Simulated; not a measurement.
# Magnetic transition of MnF₂ from computed couplings

MnF₂ (space group P4₂/mnm, No. 136), with a = 4.874 Å and c = 3.311 Å. Exchange couplings were computed with LDA+U (a plane-wave cutoff of 420 eV and 6 × 6 × 8 k-points), with U = 2.4 eV on Mn d, in the antiferromagnetic state. A classical Heisenberg model with these couplings (pairs out to 6.9 Å, 576 spins in a periodic cell) was then sampled by Monte Carlo. The order parameter is 1 when all spins follow the pattern of the state that the couplings come from.

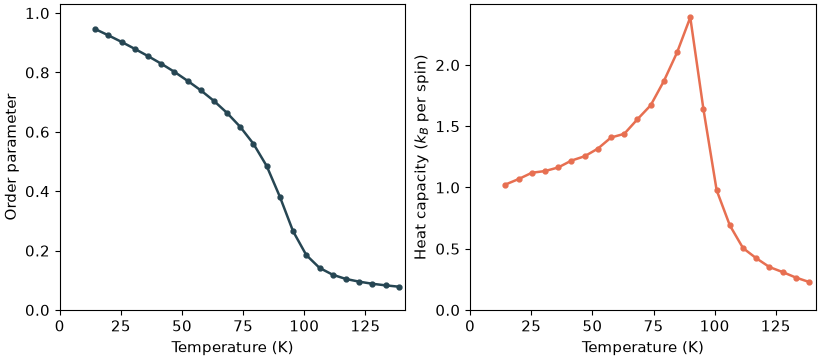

The heat capacity is highest at 90 K, and the order parameter falls through one half at 84 K. Mean-field theory with the same couplings gives 121 K, 34 % more: it leaves out fluctuations, and the small cell moves the peak down by a few per cent too. The heat capacity tends to about 1 k_B per spin at low temperature, as it must for classical spins; real, quantum spins freeze out and it goes to zero. The measured Néel temperature is about 67 K (arXiv:2412.03545); the peak computed here lies 34 % above it.

The run (SCF, exchange couplings and bands, from a saved state, LDA+U, spin-polarised, MnF2, 6 atoms, k-mesh 6×6×8, cutoff 420 eV) took 11 min on 4 threads of Arm Neoverse V1, shared host. The earlier runs whose files it reads are not counted.
